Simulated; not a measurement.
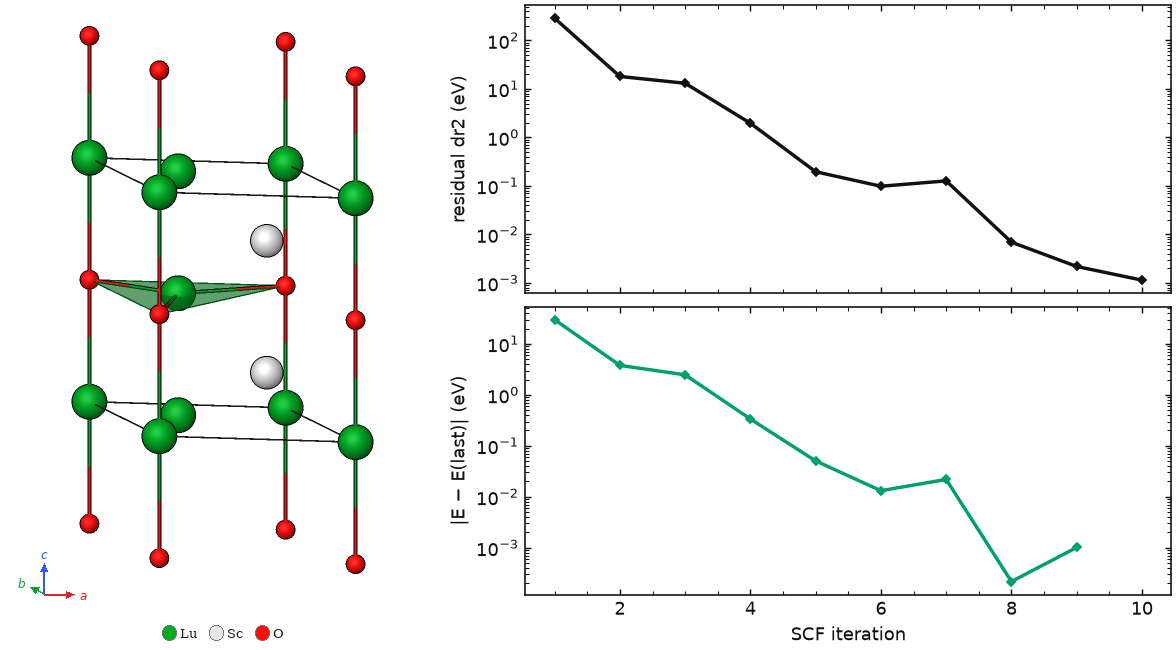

Beside the plot: the structure in its conventional cell.

The plot shows the SCF iterations of a calculation: density residual dr2, distance of the Harris–Foulkes energy from its last value.

Lu₃Sc₂O (6 atoms in the cell), run with an electronic-structure code.

```
crystal:
  lattice:
    - [5.0798105673, 0.0, 0.0]
    - [-2.5399052837, 4.3992449977, 0.0]
    - [0.0, 0.0, 6.3401060714]
  atoms:
    - { symbol: Lu, position: [0.0, 0.0, 0.0] }
    - { symbol: Lu, position: [0.3333333333, 0.6666666667, 0.5] }
    - { symbol: Lu, position: [0.3333333333, 0.6666666667, 0.0] }
    - { symbol: Sc, position: [0.6666666667, 0.3333333333, 0.7703364746] }
    - { symbol: Sc, position: [0.6666666667, 0.3333333333, 0.2296635254] }
    - { symbol: O, position: [0.0, 0.0, 0.5] }
basis:
  ecutwfc: 420
kpoints:
  mp_grid: { grid: [12, 12, 6] }
hamiltonian:
  xc: pbe
  pseudopotentials: { kind: paw_fr }
scf:
  occupations: { method: tetrahedron }
  n_extra_bands: 8
output:
  forces: true
  eigenvalues: true
  stress: true
magnetization:
  noncollinear: true
  spin_orbit: true
```

Launched with:
```bash
dft run input.yaml --threads 1 --pin off --max-ram 2560MiB --backend cpu --events-out ev --progress --plain --runs-dir out
```

Question: How did this run end?

Answer: It did not finish: the time limit cut it off after 10 iterations. The residual is still falling at the last step (down to 1.1 × 10⁻³).

Question: What is the residual at the start and at the end?

Answer: It starts near 300 and ends near 10⁻³ eV.

Run time: the run behind this (6 atoms in its input) was stopped at its time limit after 6.6 min of wall time on one thread of Intel Xeon Platinum 8488C (Sapphire Rapids), with a peak memory of 2.2 GiB. The host was shared, so the time is rough. The program was a development build.
